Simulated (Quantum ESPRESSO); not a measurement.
# Neighbours in YB₆, shell by shell

YB₆, cubic, space group Pm3̄m (No. 221), with a = 4.095 Å. The picture shows the structure after relaxing cell and atoms with PBE in Quantum ESPRESSO.

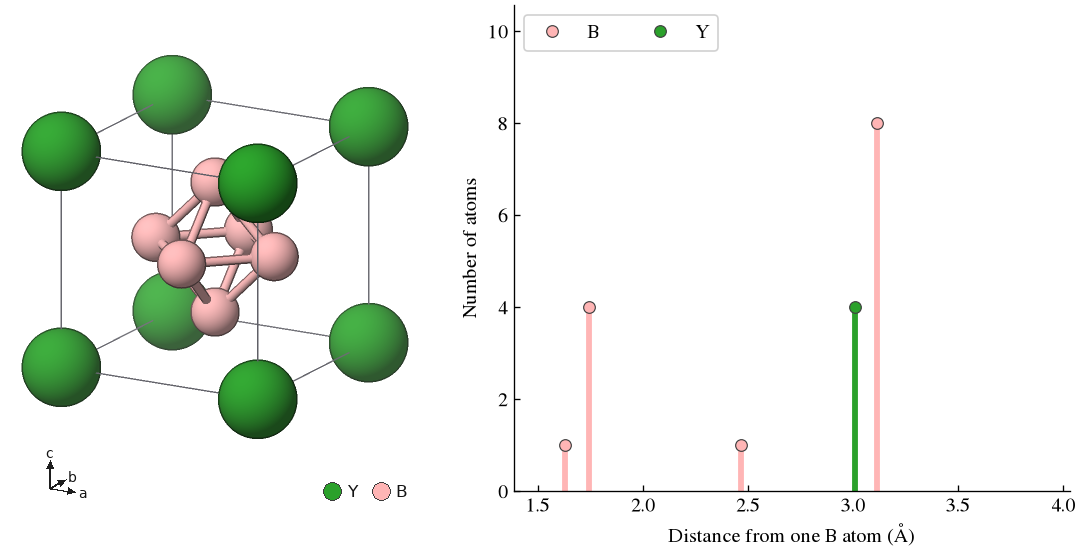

Counting outward from one B, the atoms come in shells: 1 B at 1.63 Å, 4 B at 1.74 Å, 1 B at 2.47 Å and 4 Y at 3.01 Å. These are the distances at which a pair distribution function of the crystal peaks. The nearest atoms are B themselves.

| distance (Å) | element | atoms |
| --- | --- | --- |
| 1.629 | B | 1 |
| 1.743 | B | 4 |
| 2.465 | B | 1 |
| 3.008 | Y | 4 |
| 3.116 | B | 8 |

Run time: 38 s on 8 MPI ranks of Intel Xeon at 2.50GHz (Skylake/Cascade Lake), shared host (Quantum ESPRESSO's pw.x, cell relaxation, PBE, YB6, 7 atoms, k-mesh 6×6×6, cutoff 612.3 eV).

[This study's Quantum ESPRESSO runs used version 7.5.]
